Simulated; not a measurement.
**BeSe (F-43m): refractive index against wavelength**

The refractive index of BeSe (F-43m) below the direct gap (4.69 eV on the mesh) is read from one computed spectrum, n = √(Re ε).

Symmetry: F-43m, No. 216, cubic system. The conventional cell has a = 5.070 Å, b = 5.070 Å, c = 5.070 Å, α = 90.00°, β = 90.00°, γ = 90.00°. Se on site c is surrounded by 4 Be at 2.20 Å. Be on site a has 4 Se at 2.20 Å as nearest neighbours.

Method: PBE, independent particles, k-mesh 12×12×12 with interpolation inside its cells, Gaussian parameter 0.15 eV.

Launch of the response step: `dft run input.yaml --threads 4 --pin off --max-ram 8192MiB --backend cpu --events-out ev --progress --plain --runs-dir out`. The run took 4 s, on 4 threads of Arm Neoverse V2 (shared host).

```
wavelength (nm)  photon energy E (eV)       n
           1064                 1.165  2.5879
            850                 1.459  2.6078
            700                 1.771       ?
            633                 1.959  2.6546
            532                 2.331  2.7019
            450                 2.755  2.7725
            405                 3.061  2.8374
```

In the single-oscillator model n² − 1 = E₀E_d/(E₀² − E²), so 1/(n² − 1) = E₀/E_d − E²/(E₀E_d) is linear in E².

Working, on the rows shown:

| x = E² (eV²) | y = 1/(n² − 1) |
| --- | --- |
| 1.35784 | 0.175524 |
| 2.12762 | 0.172395 |
| 3.83641 | 0.165374 |
| 5.43137 | 0.158724 |
| 7.59115 | 0.149549 |
| 9.37179 | 0.141827 |

Means: x̄ = 4.9527, ȳ = 0.16057. Σ(x − x̄)(y − ȳ) = -0.2053, Σ(x − x̄)² = 48.87. Slope = -0.2053 / 48.87 = -0.004201; intercept = ȳ − slope · x̄ = 0.18137. Turned back into n, the line misses the rows shown by at most 0.0015.

Problem. Fill in the last column of the withheld row.

Solution. At x = 3.1372 the line gives y = 0.16819, that is 2.6354. The run gave 2.6350, so the interpolation is off by 0.00044, 0.2 % of the range in the table.

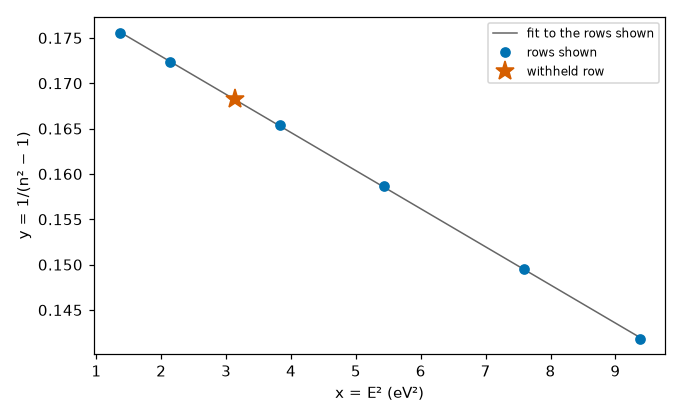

Refitted with all rows, the slope is -0.004203 and the intercept 0.18139. These give E₀ = √(intercept/−slope) = 6.57 eV and E_d = E₀/intercept = 36.2 eV; E₀ is 1.4 times the direct gap. The electronic limit at long wavelengths, without lattice vibrations, is n = √(1 + 1/intercept) = 2.552. The cell comes from an older database entry, whose edges can be off by a per cent or so. Excitons are left out and so are local fields; PBE gaps are as a rule too small. Spin-orbit coupling is left out.

[Logs are printed without paths, hosts, clocks, repeated set-up lines and the standing remarks that a program may print on its own settings, such as how far it seeks lower states.]
